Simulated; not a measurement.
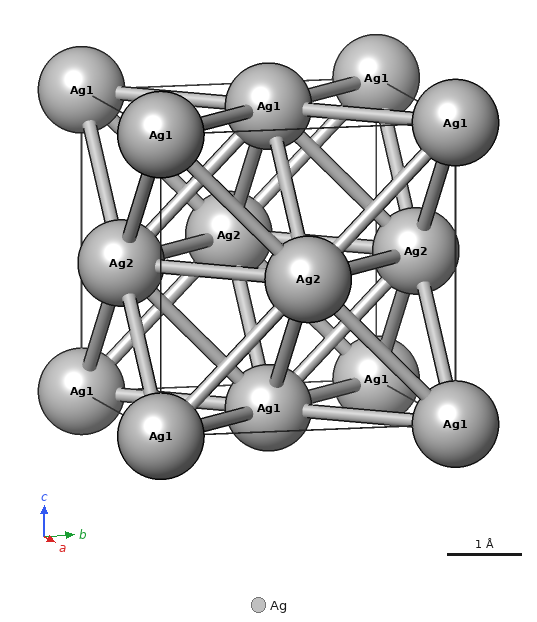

Fig. 1: The structure (ball-and-stick view of the cell 2 times as large as that of the calculation, set on its symmetry axes, seen slightly off an axis; atoms are numbered from 1 in the order of the input). An atom can appear more than once, as a periodic image.

Single-point calculation, with input and output: Ag

The run: single-point calculation of Ag (Fm-3m, 2 atoms in the cell). Method and program: DFT PBE, scalar-relativistic, plane waves, PAW, no spin polarisation.

The structure derives from an entry of the Crystallography Open Database. It belongs to a series of runs on one base structure; here: bulk in the cell of the (0 0 1) plane. Figures and captions count atoms from 1; the log counts them from 0 in places.

## Input file
```yaml
crystal:
  lattice:
    - [2.9324981657, 0.0, 0.0]
    - [0.0, 2.9324981657, 0.0]
    - [0.0, 0.0, 4.1471786775]
  atoms:
    - { symbol: Ag, position: [0.0, 0.0, 0.0] }
    - { symbol: Ag, position: [0.5, 0.5, 0.5] }
basis:
  ecutwfc: 420
kpoints:
  mp_grid: { grid: [12, 12, 8] }
hamiltonian:
  xc: pbe
scf:
  occupations: { method: gaussian, width: 0.1 }
output:
  forces: true
  stress: true
  eigenvalues: true
```

Run on 4 threads of Arm Neoverse V1, 24 GiB of memory available, shared host.

Run as:
```bash
dft run input.yaml --threads 4 --pin off --max-ram 11264MiB --backend cpu --events-out ev --progress --plain --runs-dir out
```

## What the program printed
```
Engine: dft, aarch64-unknown-linux-gnu
Pseudopotentials: kind: paw
Pseudopotential: Ag, paw, valence charge 19, recommended cutoff 420 eV (normal), Ag.paw
Functional definition: PBE
  parameter kappa = 0.804
  parameter beta = 0.06672455060314922
  exchange = pbe_x(kappa = kappa, mu = beta*pi^2/3)
  correlation = pbe_c(beta = beta)
Crystal: 2 atoms, lattice volume = 35.664 Å³
Basis set: ecut = 420 eV, 681 PW (Γ), exchange–correlation on 40×40×60 points (8 copies of the dense FFT grid, shifted against one another)
Bands: 23, of which v1, the nominal top of the filled ones, is band 19 counted from 1 (18 counted from 0)
Symmetry: 32 space group operations
Space group: Fm-3m (ITA 225), of the structure as read, at distance tolerance 3.3e-5 Å
k-points: 140 of 1152
Non-local potential: Ag, projectors of the file, l = 0: 3, l = 1: 2, l = 2: 2, l = 3: 1
PAW form: soft (Blöchl's): semilocal exchange-correlation on the pseudo side does not see the compensation charge
PAW one-centre angular grid: Ag, 590 points (default); XC on 64 Gauss nodes
Initial density: superposition of atomic densities (neutral atoms: chi_scale 0, normalization atom), corrected by the library's trained network
Initial wavefunctions: pseudopotential atomic-orbital guess
Functional: x = pbe(κ = 0.804, μ = 0.2195149727645171), c = pbe(β = 0.06672455060314922)
SCF iter   1: F=—  HF=-15181.107673 eV  |F-HF|=—  |Δ(HF+E_count)|=         —  Δρ=8.94e-4  dr2=5.57e-5  ethr=1.77e-3  ⟨swp⟩=4.6  Hψ=11743  notcnv=0
preconditioner: auto → Kerker (q_TF=auto, 2.757 Å⁻¹)  [metal: Δε(μ)=0.066 eV  Ē_g=10.933 eV  σ=0.100 eV  W_gap=0.36  n_scr=14 (ndim 8)  ℏωp=29.2 eV  f_vac=0.000  D(μ)=0.50/eV (n_scr^D=2)]
SCF iter   2: F=—  HF=-15181.108392 eV  |F-HF|=—  |Δ(HF+E_count)|=   7.19e-4  Δρ=4.93e-4  dr2=1.57e-5  ethr=1.46e-7  ⟨swp⟩=2.8  Hψ=7896  notcnv=0  defer=1
SCF iter   3: F=—  HF=-15181.108467 eV  |F-HF|=—  |Δ(HF+E_count)|=   7.50e-5  Δρ=7.69e-5  dr2=8.85e-7  ethr=4.13e-8  ⟨swp⟩=2.0  Hψ=4738  notcnv=0  defer=1
SCF iter   4: F=—  HF=-15181.108469 eV  |F-HF|=—  |Δ(HF+E_count)|=   1.70e-6  Δρ=2.05e-5  dr2=1.08e-7  ethr=2.33e-9  ⟨swp⟩=2.0  Hψ=4687  notcnv=0  defer=1
iter 5 did not close the SCF: its close was put off for the readings that it lacked (scf_convergence_deferred on its scf_iter line)
SCF iter   5: F=-15181.108469 eV  HF=-15181.108469 eV  |F-HF|=7.88e-10  |Δ(HF+E_count)|=   5.88e-8  Δρ=5.10e-6  dr2=8.01e-9  ethr=2.85e-10  ⟨swp⟩=2.2  Hψ=4134  notcnv=0  defer=1
SCF iter   6: F=-15181.108469 eV  HF=-15181.108469 eV  |F-HF|=1.26e-10  |Δ(HF+E_count)|=   1.27e-9  Δρ=1.10e-6  dr2=3.13e-10  ethr=2.11e-11  ⟨swp⟩=2.1  Hψ=9250  notcnv=0
SCF 1 converged in 6 iterations: F = -15181.108469 eV  dr2 = 3.13e-10
  greatest PAW one-centre occupation: 1.000 electrons in one spin orbital (limit 2), on the Ag atom at site 1 (counted from 0), in its partial waves of l = 0
SCF converged after 6 iterations
Free energy (F): -15181.108469 eV
Harris-Foulkes:  -15181.108469 eV  (|F-HF|=1.26e-10)
Internal energy: -15181.105970 eV  (E = F + TS)
E sigma→0 (E₀):  -15181.107220 eV
Entropy (-TS):   -0.002499 eV (-1.249 meV/atom)
Fermi energy:    16.427014 eV
--- Per-component energies (eV) ---
  E_band       = -501.104961
  E_kinetic    = 1053.953376
  E_local      = -4526.850229  (includes V_loc(G=0)·N_el)
  E_nonlocal   = 160.081427
  E_hartree    = 2052.074320
  E_xc         = -369.451028
  E_vxc        = -469.401433  (∫ρ·V_xc dr)
  E_paw        = -7804.029182  (= ΣΔE_a)
  E_vpaw       = -823.037156  (= ΣTr[D̂ρ^β])
  E_aug_tail   = 0.000657  (compensation charges beyond the density's cutoff)
  E_ewald      = -5746.885311
  E_smearing   = -0.002499  (= −TS)
  E_closure    = 0.000000  (closes the sum)
  Σ components = -15181.108469   (vs F -15181.108469, Δ=0.00e0)
--- Forces (eV/Å), atoms counted from 1 ---
  atom   1  Ag     0.00000000     0.00000000     0.00000000
  atom   2  Ag     0.00000000    -0.00000000     0.00000000
  max |Σ_I F_I| component: 1.09e-28 eV/Å
--- Stress (GPa, compression-positive) ---
        0.210428      -0.000000       0.000000
        0.000000       0.210428       0.000000
        0.000000       0.000000      -0.377385
  P = ⅓ Tr σ = 0.0145 GPa (0.145 kbar)
--- Band table (eV; the first three rows and the last of 140) ---
  k-point 0: bands = ["-75.4807", "-75.4625", "-39.0177", "-38.9383", "-38.9383", "-38.8873", "-38.8853", "-38.8853", "8.9119", "10.2233", "10.3519", "11.7405", "11.7405", "11.7431", "12.7001", "12.7010", "13.4092", "13.6312", "13.6312", "18.0052", "22.7718", "26.7934", "26.7934"]
  k-point 1: bands = ["-75.4800", "-75.4632", "-39.0129", "-38.9363", "-38.9363", "-38.8923", "-38.8873", "-38.8873", "9.0695", "10.2853", "10.3995", "11.6838", "11.7960", "11.7960", "12.6414", "12.7266", "13.3808", "13.5349", "13.5349", "17.0486", "23.9747", "27.0697", "27.0697"]
  k-point 2: bands = ["-75.4781", "-75.4651", "-38.9990", "-38.9305", "-38.9305", "-38.9068", "-38.8930", "-38.8930", "9.5215", "10.4513", "10.5370", "11.5182", "11.9590", "11.9590", "12.4944", "12.8001", "13.2761", "13.2761", "13.3006", "15.3606", "26.3960", "27.8619", "27.8619"]
  k-point 139: bands = ["-75.4625", "-75.4625", "-38.9771", "-38.9771", "-38.9771", "-38.9771", "-38.9409", "-38.9409", "10.9292", "10.9292", "11.4944", "11.4944", "11.4944", "11.4944", "12.7123", "12.7123", "13.6345", "13.6345", "22.1569", "22.1569", "22.1569", "22.1569", "23.0473"]
```

## Key numbers

```tsv
quantity	value
outcome	converged
space group (tolerance 0.01 Å)	Fm-3m (225)
electrons treated	38
free energy	−15181.1085 eV
Fermi energy	16.427 eV
gap on the k-point mesh	none (metallic)
pressure	0.01 GPa
largest force (length of the vector)	under 0.001 eV/Å
wall time	1.2 s (CPU time 4.3 s)
peak memory	0.37 GiB
```
